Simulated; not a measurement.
# How the atoms sit in TiO₂

TiO₂ in the orthorhombic space group Pmm2, with a = 3.136 Å, b = 5.680 Å and c = 3.823 Å. This is the relaxed structure, by PBEsol.

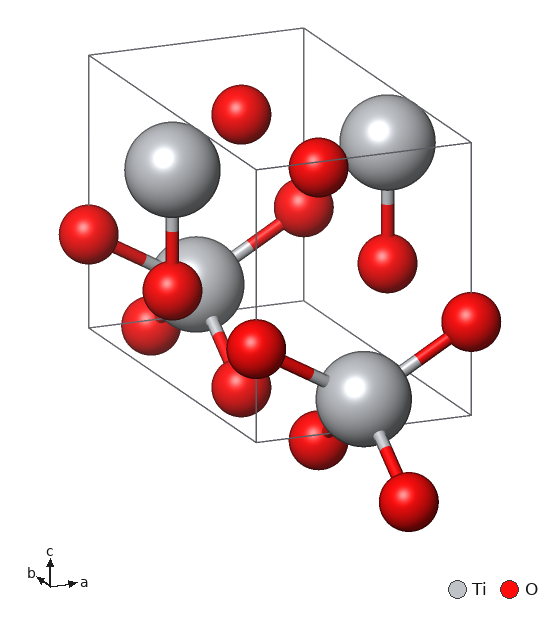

Thin lines mark the conventional cell. Atoms beyond the cell are drawn where they complete the neighbours of those inside.

Of the 2 Ti atoms in the cell, 1 has one O neighbour, 1.69 Å away. The other 1 has four O neighbours, 1.80–1.83 Å away, at the corners of a distorted tetrahedron.

The conventional cell holds 2 formula units in 68.1 Å³, which makes a density of 3.90 g/cm³. This is not the usual form of TiO₂, which has the space group P4₂/mnm.

Measured cost: 2.1 min on 4 threads of Arm Neoverse V1, shared host (cell relaxation, PBEsol, TiO2, 12 atoms, k-mesh 4×4×6, cutoff 600 eV).
